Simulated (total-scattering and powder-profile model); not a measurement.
# TiBe₁₂: one structure, two pair distribution functions

TiBe₁₂ (space group P6/mmm, No. 191), with a = 4.229 Å and c = 7.329 Å (computed by DFT). Both functions were computed from this structure, cut at Q = 20 Å⁻¹.

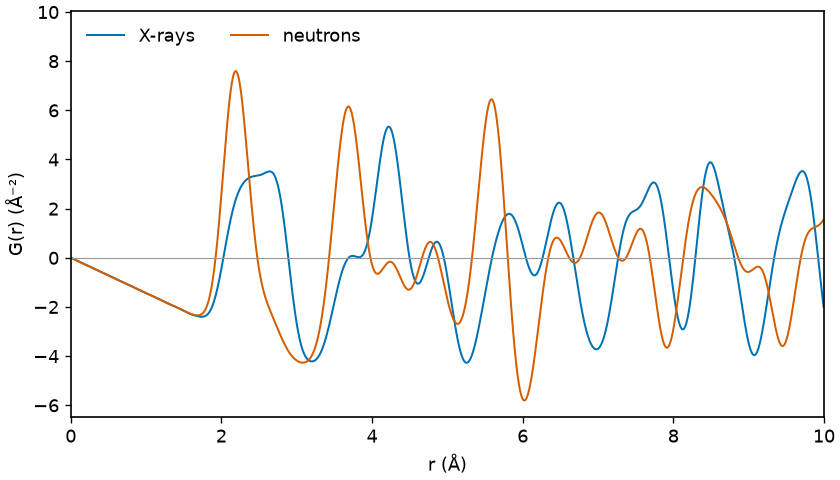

Every pair of atoms contributes at the same distance to both curves, but not with the same weight, since it counts by the product of what both atoms scatter. Ti–Ti pairs, nearest at 4.23 Å, have a weight of 16.69 with X-rays and 0.25 with neutrons (1 would be a pair of average scatterers). X-rays weigh atoms by their electrons (Ti 22 and Be 4), neutrons by nuclear scattering lengths (Ti −3.4 fm and Be 7.8 fm). The run says nothing on whether this crystal structure is the stable one.
